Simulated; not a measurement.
# Simulated emission lines of 1T-SnS₂ monolayer compressed by 4 %

1T-SnS₂ monolayer compressed by 4 %; a = 3.493 Å in the plane. A PBEsol calculation by the program (a plane-wave cutoff of 420 eV and 12 × 12 × 1 k-points). Each emission line was made from the density of states around the emitting atom, broadened by 0.3 eV (Gaussian, full width) and by the core hole's lifetime, without transition matrix elements; energies count from the valence-band top, not from the core level.

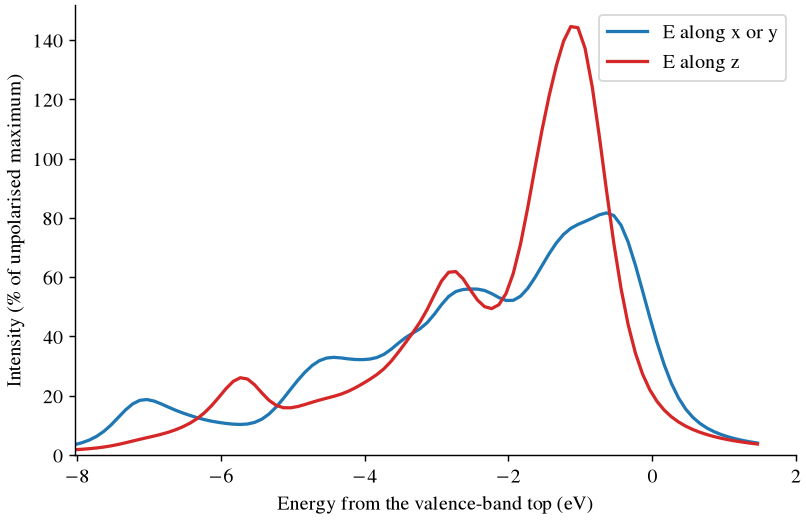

Peaks of over 60 % of a curve's maximum lie at −2.5 and −0.6 eV with E along x or y; −1.1 eV with E along z. The S K-beta line shows p states of S, and light polarised along an axis picks the p orbitals that point along it. The difference between the curves is the anisotropy of these orbitals in the crystal.

Spin–orbit coupling is left out; with Sn it would split and shift some states.

The run (SCF, states at listed k-points and DOS, PBEsol, SnS2, 3 atoms, k-mesh 12×12×1, cutoff 420 eV) took 3.9 s on 4 threads of Arm Neoverse V1, shared host.
